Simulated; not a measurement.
# Single-point calculation, with input and output: In8Ga16N25 (part 1 of 2)

System: In8Ga16N25 (defect cell, 49 atoms in the cell).
Method: DFT, PBE, plane waves, PAW, spin-polarised.

The structure derives from a Materials Project entry.

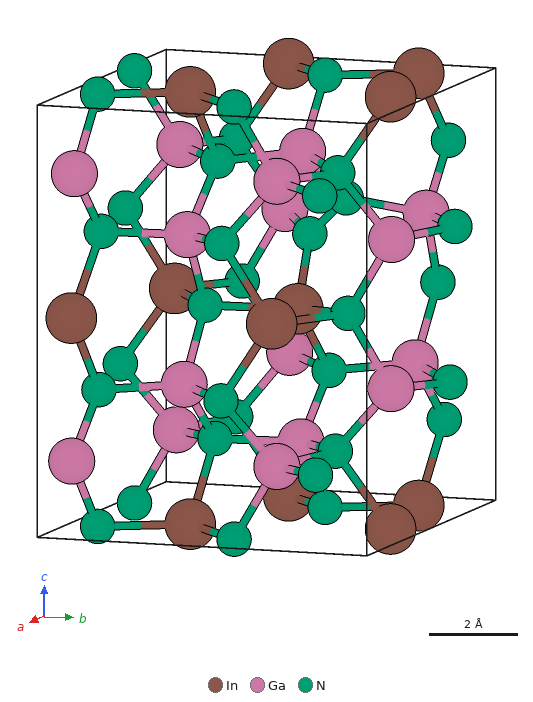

*The structure as given in the input (ball-and-stick view of the cell of the calculation, seen slightly off an axis). An atom can appear more than once, as a periodic image.*

## Input file
```yaml
crystal:
  lattice:
    - [0.0, -5.7803992509, 5.398059995]
    - [0.0, 5.7803992509, 5.398059995]
    - [-10.0209661939, 0.0, 0.0]
  atoms:
    - { symbol: In, position: [0.6617822198, 0.3317853264, 0.0013122771] }
    - { symbol: In, position: [0.1620775467, 0.8299123532, 0.0012623088] }
    - { symbol: In, position: [0.4293262319, 0.5673543767, 0.4794089629], spin: 0.111 }
    - { symbol: In, position: [0.8958066326, 0.0625295275, 0.4966111351] }
    - { symbol: In, position: [0.5862617422, 0.9101896703, 0.0050056318] }
    - { symbol: In, position: [0.0867289679, 0.4059735303, -0.0041754612] }
    - { symbol: In, position: [0.3309851754, 0.1554225607, 0.4964553663], spin: 0.111 }
    - { symbol: In, position: [0.8391164864, 0.6482001733, 0.5010590924] }
    - { symbol: Ga, position: [0.6720907984, 0.3176261622, 0.3255284509] }
    - { symbol: Ga, position: [0.1673468971, 0.8210425907, 0.3318024581] }
    - { symbol: Ga, position: [0.437896063, 0.585464421, 0.8455714027] }
    - { symbol: Ga, position: [0.9083867612, 0.076835973, 0.8328799835] }
    - { symbol: Ga, position: [0.6594368686, 0.3220276649, 0.670323991] }
    - { symbol: Ga, position: [0.1580981368, 0.8509761948, 0.6779416498] }
    - { symbol: Ga, position: [0.4173759642, 0.5722539424, 0.1703571642] }
    - { symbol: Ga, position: [0.9201373483, 0.0732441964, 0.1693849523] }
    - { symbol: Ga, position: [0.5745075754, 0.9085843916, 0.6731101871] }
    - { symbol: Ga, position: [0.0533828134, 0.3814149231, 0.6551183809], spin: 0.111 }
    - { symbol: Ga, position: [0.3300602044, 0.1599985806, 0.1694921573] }
    - { symbol: Ga, position: [0.8320120064, 0.6611014377, 0.1706438711] }
    - { symbol: Ga, position: [0.5777880919, 0.9082702298, 0.3285197192] }
    - { symbol: Ga, position: [0.0786556075, 0.4056517325, 0.3267696722] }
    - { symbol: Ga, position: [0.3280241219, 0.1697716238, 0.829661649], spin: 0.111 }
    - { symbol: Ga, position: [0.8364063885, 0.6627941834, 0.8311056867] }
    - { symbol: "N", position: [0.3537859177, -0.0004688665, 0.3186018517] }
    - { symbol: "N", position: [0.8553904003, 0.5007654903, 0.3185209391] }
    - { symbol: "N", position: [0.098496381, 0.2517158349, 0.817380911] }
    - { symbol: "N", position: [0.6180889434, 0.7622215125, 0.8267784142] }
    - { symbol: "N", position: [0.355636139, 0.0152761683, 0.6797251623] }
    - { symbol: "N", position: [0.8466990409, 0.4998435934, 0.6816346306] }
    - { symbol: "N", position: [0.1059478889, 0.2525125306, 0.1749748524] }
    - { symbol: "N", position: [0.6053416999, 0.7499066256, 0.1805729428] }
    - { symbol: "N", position: [0.7538552253, 0.098038876, 0.6805646772] }
    - { symbol: "N", position: [0.2747716362, 0.6536835785, 0.7199995846], spin: 0.111 }
    - { symbol: "N", position: [0.5091191359, 0.3474210542, 0.1804095664] }
    - { symbol: "N", position: [0.0101537343, 0.8480431821, 0.1815315562] }
    - { symbol: "N", position: [0.7567486005, 0.0920086771, 0.3144549774] }
    - { symbol: "N", position: [0.2562909301, 0.5951026156, 0.3160916579] }
    - { symbol: "N", position: [0.5081041102, 0.3552428629, 0.822431484], spin: 0.111 }
    - { symbol: "N", position: [0.0033503451, 0.858012973, 0.8269991035] }
    - { symbol: "N", position: [0.3537931846, 0.0424722785, -0.0018549055] }
    - { symbol: "N", position: [0.8567748307, 0.5410783225, 0.0005057037] }
    - { symbol: "N", position: [0.0880505271, 0.2652463427, 0.4870136839], spin: 0.111 }
    - { symbol: "N", position: [0.6055596876, 0.7884079675, 0.5011273329] }
    - { symbol: "N", position: [0.7942549104, 0.1027521388, 0.0032482113] }
    - { symbol: "N", position: [0.2976695175, 0.5992689289, 0.0046468581] }
    - { symbol: "N", position: [0.553211378, 0.3350554623, 0.4941664985], spin: 0.111 }
    - { symbol: "N", position: [0.0463154795, 0.8427862708, 0.5034784369] }
    - { symbol: "N", position: [0.2446537059, 0.5317671462, 0.6276785131], spin: 0.111 }
  host:
    lattice:
      - [5.0104830969, -2.8901996254, 0.0]
      - [5.0104830969, 2.8901996254, 0.0]
      - [0.0, 0.0, 5.398059995]
    atoms:
      - { symbol: In, position: [0.3253743393, 0.6746256607, 0.9897954382] }
      - { symbol: In, position: [0.6746256607, 0.3253743393, 0.4897954382] }
      - { symbol: Ga, position: [0.0070223928, 0.3338071181, 0.9925887735] }
      - { symbol: Ga, position: [0.6661928819, 0.9929776072, 0.9925887735] }
      - { symbol: Ga, position: [0.9929776072, 0.6661928819, 0.4925887735] }
      - { symbol: Ga, position: [0.3338071181, 0.0070223928, 0.4925887735] }
      - { symbol: "N", position: [0.026403521, 0.3337100348, 0.3590241578] }
      - { symbol: "N", position: [0.6662899652, 0.973596479, 0.3590241578] }
      - { symbol: "N", position: [0.973596479, 0.6662899652, 0.8590241578] }
      - { symbol: "N", position: [0.3337100348, 0.026403521, 0.8590241578] }
      - { symbol: "N", position: [0.3077705025, 0.6922294975, 0.3949796992] }
      - { symbol: "N", position: [0.6922294975, 0.3077705025, 0.8949796992] }
  symmetry: { detect: false }
basis:
  ecutwfc: 420
  xc_grid: 2
kpoints:
  mp_grid: { grid: [2, 2, 2], shift: [0.5, 0.5, 0.5] }
hamiltonian:
  xc: pbe
scf:
  occupations: { method: gaussian, width: 0.01 }
  convergence: { dr2_threshold: 1.0e-08 }
output:
  forces: true
  eigenvalues: true
magnetization:
  spin_polarized: true
```

Launch command:
```bash
dft run input.yaml --threads 4 --pin off --max-ram 10240MiB --backend cpu --events-out ev --progress --plain --runs-dir out
```

## The program's output
```
Engine: dft, x86_64-unknown-linux-gnu
Pseudopotentials: kind: paw
Pseudopotential: In, paw, valence charge 13, recommended cutoff 420 eV (normal), In.paw
Pseudopotential: Ga, paw, valence charge 13, recommended cutoff 420 eV (normal), Ga.paw
Pseudopotential: N, paw, valence charge 5, recommended cutoff 420 eV (normal), N.paw
Functional definition: PBE
  parameter kappa = 0.804
  parameter beta = 0.06672455060314922
  exchange = pbe_x(kappa = kappa, mu = beta*pi^2/3)
  correlation = pbe_c(beta = beta)
Crystal: 49 atoms, lattice volume = 625.367 Å³
Basis set: ecut = 420 eV, 12217 PW (Γ), exchange–correlation on 108×108×144 points (8 copies of the dense FFT grid, shifted against one another)
Bands: 268, of which v1, the nominal top of the filled ones, is band 219 counted from 1 (218 counted from 0)
Symmetry: 1 space group operations
k-points: 4 of 8 (time reversal used)
Non-local potential: In, projectors of the file, l = 0: 2, l = 1: 2, l = 2: 2, l = 3: 2
Non-local potential: Ga, projectors of the file, l = 0: 2, l = 1: 2, l = 2: 3, l = 3: 1
Non-local potential: N, projectors of the file, l = 0: 2, l = 1: 2, l = 2: 1
PAW form: soft (Blöchl's): semilocal exchange-correlation on the pseudo side does not see the compensation charge
PAW one-centre angular grid: In, 590 points (default); XC on 64 Gauss nodes
PAW one-centre angular grid: Ga, 590 points (default); XC on 64 Gauss nodes
PAW one-centre angular grid: N, 110 points (default); XC on 64 Gauss nodes
Initial density: superposition of atomic densities (chi_scale 0.1, normalization cell, long waves kept (reshape's long-wave potential 0.24 eV rms))
Starting moments: Σ|m| = 0.999 μB on 9 of 49 sites
Initial wavefunctions: pseudopotential atomic-orbital guess
Functional: x = pbe(κ = 0.804, μ = 0.2195149727645171), c = pbe(β = 0.06672455060314922)
SCF iter   1: F=—  HF=-114934.222224 eV  |F-HF|=—  |Δ(HF+E_count)|=         —  Δρ=4.84e-2 (↑4.69e-2 ↓4.84e-2)  dr2=6.89e1  dr2_m=8.38e-2  M=0.239 μB ∫|m|=0.296 μB  β_m=0.30  ethr=3.10e-3  ⟨swp⟩=6.0  Hψ=7321  notcnv=0
preconditioner: auto → Kerker (q_TF=auto, 2.570 Å⁻¹)  [metal: Δε(μ)=0.001 eV  Ē_g=16.025 eV  σ=0.010 eV  W_gap=0.05  n_scr=184 (ndim 8)  ℏωp=31.0 eV  f_vac=0.000  D(μ)=28.97/eV (n_scr^D=260)]
spin=Collinear: Kerker preconditioning applied to the charge; magnetization (m = ρ↑ − ρ↓) channel mixes plain (no charge-response kernel on spin).
SCF iter   2: F=—  HF=-114924.044648 eV  |F-HF|=—  |Δ(HF+E_count)|=    1.02e1  Δρ=2.96e-2 (↑2.96e-2 ↓2.95e-2)  dr2=2.17e1  dr2_m=2.66e-1  M=1.000 μB ∫|m|=1.048 μB  β_m=0.30  ethr=3.10e-3  ⟨swp⟩=2.0  Hψ=2966  notcnv=0  defer=360
preconditioner: auto → Resta (q_TF=auto, 2.570 Å⁻¹)  ε∞=4.8  [insulator: Δε(μ)=0.083 eV  Ē_g=16.009 eV  σ=0.010 eV  W_gap=1.00  n_scr=184 (ndim 8)  ℏωp=31.0 eV  f_vac=0.000  D(μ)=0.00/eV (n_scr^D=0)  ε∞_Penn≈4.8]
spin=Collinear: Resta preconditioning applied to the charge; magnetization (m = ρ↑ − ρ↓) channel mixes plain (no charge-response kernel on spin).
SCF iter   3: F=—  HF=-114919.567565 eV  |F-HF|=—  |Δ(HF+E_count)|=    4.48e0  Δρ=1.50e-2 (↑1.41e-2 ↓1.50e-2)  dr2=4.52e0  dr2_m=1.28e-1  M=1.000 μB ∫|m|=1.048 μB  β_m=0.30  ethr=3.10e-3  ⟨swp⟩=2.0  Hψ=3104  notcnv=0  defer=360
SCF iter   4: F=—  HF=-114919.037376 eV  |F-HF|=—  |Δ(HF+E_count)|=   5.30e-1  Δρ=9.84e-3 (↑9.40e-3 ↓9.84e-3)  dr2=1.75e0  dr2_m=7.37e-2  M=1.000 μB ∫|m|=1.052 μB  β_m=0.30  ethr=1.03e-3  ⟨swp⟩=2.0  Hψ=1830  notcnv=0  defer=360
SCF iter   5: F=—  HF=-114918.840510 eV  |F-HF|=—  |Δ(HF+E_count)|=   1.97e-1  Δρ=4.41e-3 (↑4.41e-3 ↓3.33e-3)  dr2=1.22e-1  dr2_m=4.53e-2  M=1.000 μB ∫|m|=1.056 μB  β_m=0.30  ethr=4.01e-4  ⟨swp⟩=3.5  Hψ=4262  notcnv=0  defer=344
SCF iter   6: F=—  HF=-114918.881591 eV  |F-HF|=—  |Δ(HF+E_count)|=   4.11e-2  Δρ=2.76e-3 (↑2.76e-3 ↓2.44e-3)  dr2=3.66e-2  dr2_m=2.48e-2  M=1.000 μB ∫|m|=1.061 μB  β_m=0.30  ethr=2.80e-5  ⟨swp⟩=2.5  Hψ=3862  notcnv=0  defer=344
SCF iter   7: F=—  HF=-114918.911682 eV  |F-HF|=—  |Δ(HF+E_count)|=   3.01e-2  Δρ=1.82e-3 (↑1.45e-3 ↓1.82e-3)  dr2=7.79e-3  dr2_m=1.36e-2  M=1.000 μB ∫|m|=1.064 μB  β_m=0.30  ethr=8.38e-6  ⟨swp⟩=2.9  Hψ=3639  notcnv=0  defer=344
Mixer restart at iter 7: flushing history
spin-set hold released at iteration 7 (site moments contracting): the magnetisation degrees of freedom join the quasi-Newton model from the next iteration; the mixer history was flushed
SCF iter   8: F=—  HF=-114918.917098 eV  |F-HF|=—  |Δ(HF+E_count)|=   5.42e-3  Δρ=1.31e-3 (↑1.16e-3 ↓1.31e-3)  dr2=2.92e-3  dr2_m=8.00e-3  M=1.000 μB ∫|m|=1.068 μB  β_m=0.65  ethr=1.78e-6  ⟨swp⟩=2.0  Hψ=3557  notcnv=0  defer=344
SCF iter   9: F=—  HF=-114918.926331 eV  |F-HF|=—  |Δ(HF+E_count)|=   9.23e-3  Δρ=3.08e-4 (↑2.15e-4 ↓3.08e-4)  dr2=8.66e-4  dr2_m=2.48e-4  M=1.000 μB ∫|m|=1.078 μB  β_m=0.65  ethr=6.67e-7  ⟨swp⟩=3.0  Hψ=4196  notcnv=0  defer=344
SCF iter  10: F=—  HF=-114918.926767 eV  |F-HF|=—  |Δ(HF+E_count)|=   4.36e-4  Δρ=1.36e-4 (↑5.90e-5 ↓1.36e-4)  dr2=1.66e-4  dr2_m=3.03e-5  M=1.000 μB ∫|m|=1.080 μB  β_m=0.76  ethr=1.98e-7  ⟨swp⟩=2.5  Hψ=3642  notcnv=0  defer=344
SCF iter  11: F=—  HF=-114918.926842 eV  |F-HF|=—  |Δ(HF+E_count)|=   7.52e-5  Δρ=5.17e-5 (↑5.17e-5 ↓4.17e-5)  dr2=4.73e-5  dr2_m=1.82e-6  M=1.000 μB ∫|m|=1.080 μB  β_m=0.78  ethr=3.81e-8  ⟨swp⟩=2.0  Hψ=3548  notcnv=0  defer=344
SCF iter  12: F=—  HF=-114918.926892 eV  |F-HF|=—  |Δ(HF+E_count)|=   4.97e-5  Δρ=3.41e-5 (↑1.36e-5 ↓3.41e-5)  dr2=1.12e-5  dr2_m=1.63e-6  M=1.000 μB ∫|m|=1.080 μB  β_m=0.74  ethr=1.08e-8  ⟨swp⟩=2.0  Hψ=3548  notcnv=0  defer=344
SCF iter  13: F=—  HF=-114918.927432 eV  |F-HF|=—  |Δ(HF+E_count)|=   5.39e-4  Δρ=9.32e-6 (↑7.54e-6 ↓9.32e-6)  dr2=1.14e-6  dr2_m=1.71e-7  M=1.000 μB ∫|m|=1.080 μB  β_m=0.75  ethr=2.56e-9  ⟨swp⟩=2.0  Hψ=3802  notcnv=0  defer=344
SCF iter  14: F=—  HF=-114918.927432 eV  |F-HF|=—  |Δ(HF+E_count)|=   1.65e-7  Δρ=4.72e-6 (↑2.31e-6 ↓4.72e-6)  dr2=2.32e-7  dr2_m=3.78e-8  M=1.000 μB ∫|m|=1.080 μB  β_m=0.78  ethr=2.61e-10  ⟨swp⟩=2.0  Hψ=3548  notcnv=0  defer=344
SCF iter  15: F=—  HF=-114918.927432 eV  |F-HF|=—  |Δ(HF+E_count)|=   1.57e-8  Δρ=1.35e-6 (↑1.01e-6 ↓1.35e-6)  dr2=2.90e-8  dr2_m=2.48e-9  M=1.000 μB ∫|m|=1.080 μB  β_m=0.79  ethr=5.31e-11  ⟨swp⟩=2.0  Hψ=3548  notcnv=0  defer=344
SCF iter  16: F=-114918.927432 eV  HF=-114918.927432 eV  |F-HF|=9.31e-10  |Δ(HF+E_count)|=   2.91e-9  Δρ=4.70e-7 (↑4.25e-7 ↓4.70e-7)  dr2=5.10e-9  dr2_m=2.80e-10  M=1.000 μB ∫|m|=1.080 μB  ethr=2.29e-12  ⟨swp⟩=12.2  Hψ=10486  notcnv=0
SCF 1 converged in 16 iterations: F = -114918.927432 eV  dr2 = 5.10e-9
  greatest PAW one-centre occupation: 0.996 electrons in one spin orbital (limit 2), on the Ga atom at site 17 (counted from 0), in its partial waves of l = 2
```

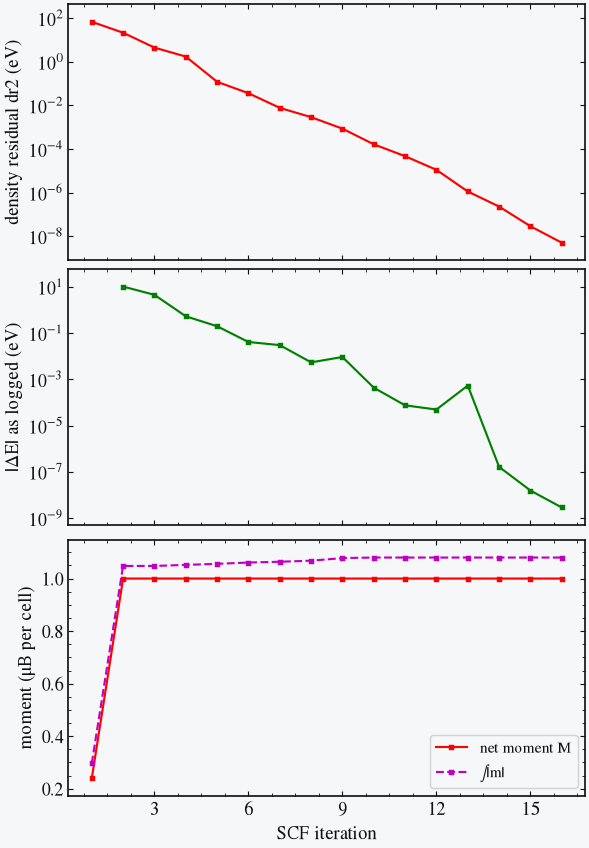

*Convergence of the self-consistent field: density residual dr2, size of the energy change and magnetic moment against the SCF iteration.*

The residual falls at every step. The net moment goes from 0.2 to 1.0 μB per cell.

```
SCF converged after 16 iterations
Magnetization: 1.0000 μB (219.0000 up, 218.0000 down)
Absolute magnetization: 1.0826 μB (∫|ρ↑−ρ↓|, with the PAW one-centre terms)
Spin contamination: 0.0040 ħ² per cell (⟨S²⟩ above its minimum at these occupations)
Per-site moments (μB) at R_I (Å): [(-1.1677785474901598e-5, 0.8884274110767386), (-0.00012267817964255453, 0.8955137782994135), (0.010624811094958872, 0.8617132228310419), (1.8997247449481178e-5, 0.880707372381863), (7.500398053413941e-5, 0.8907515078277897), (0.0001974057887457867, 0.8952495748484474), (0.0005313590917910737, 0.8913254072526632), (-1.9123232839361545e-6, 0.8908856761561078), (1.933580429046633e-5, 0.8016240580855739), (-6.358759040268991e-5, 0.8130154471047302), (0.004514887684314781, 0.7863685334214499), (0.0004169075664448927, 0.797781047582574), (-3.509365345393104e-5, 0.8087994737525976), (0.005656971985136961, 0.789233974311034), (0.0025449978607542697, 0.7963664118872623), (2.2806428501597962e-5, 0.8074343751909988), (4.437952632927713e-5, 0.8130157148183536), (0.010962320466544282, 0.7752660483635159), (3.5056891657914648e-6, 0.8101588777095702), (4.203867573154625e-5, 0.811507685952097), (-2.058318994758427e-6, 0.8087800247122087), (0.00010021693968765285, 0.8071225055575808), (0.0006677417915903551, 0.8077771037786563), (-3.4990533437341115e-5, 0.8027543610257564), (-0.00012592924172311938, 0.8087800247122087), (5.4124776702758816e-5, 0.811507685952097), (0.015358291642312626, 0.8118530502219709), (-0.0005267345625379775, 0.7986497015631321), (0.025108192477518606, 0.8077771037786563), (-0.001381537786631919, 0.807200586467069), (0.0005710405920922037, 0.8101588777095702), (0.000604211703566131, 0.8095459779102342), (-9.652524754219888e-6, 0.8124894465377079), (0.20561600127208907, 0.5551151423749355), (0.0004228141592580185, 0.8118177323137737), (0.0004642217916954992, 0.8112012637526554), (0.0005839740785417881, 0.8049556840275672), (0.03210609051501684, 0.8062251165269839), (0.0006057167071327381, 0.8057642707927504), (-0.0007941009467453565, 0.797781047582574), (0.0001154445687400307, 0.8116273679812499), (0.00029938925930636897, 0.809963307704046), (0.006947711612325779, 0.8032142148569501), (-0.0019192660155187332, 0.821469663906198), (0.0009452097542120699, 0.8037741959684473), (0.027508081117684192, 0.7963664118872623), (0.0015697716983169479, 0.8016240580855739), (-0.00045668352109859775, 0.80775238201632), (0.1651910754002413, 0.5551151423749355)]
Free energy (F): -114918.927432 eV
Harris-Foulkes:  -114918.927432 eV  (|F-HF|=9.31e-10)
Internal energy: -114918.927432 eV  (E = F + TS)
E sigma→0 (E₀):  -114918.927432 eV
Fermi energy:    10.987870 eV
--- Per-component energies (eV) ---
  E_band       = -157.580025
  E_kinetic    = 7063.801183
  E_local      = -42309.240126  (includes V_loc(G=0)·N_el)
  E_nonlocal   = 10957.760122
  E_hartree    = 18689.621711
  E_xc         = -4310.954239
  E_vxc        = -3612.753461  (∫ρ·V_xc dr)
  E_paw        = -68335.392308  (= ΣΔE_a)
  E_vpaw       = -9636.395617  (= ΣTr[D̂ρ^β])
  E_aug_tail   = 0.001576  (compensation charges beyond the density's cutoff)
  E_ewald      = -36674.525351
  E_smearing   = -0.000000  (= −TS)
  E_closure    = -0.000000  (closes the sum)
  Σ components = -114918.927432   (vs F -114918.927432, Δ=0.00e0)
```

The run behind this (49 atoms in its input) took 47 s on 4 threads of Intel Xeon 6975P-C (Granite Rapids), with a peak memory of 3.6 GiB. The machine was shared, so the time is rough. The program was a development build.
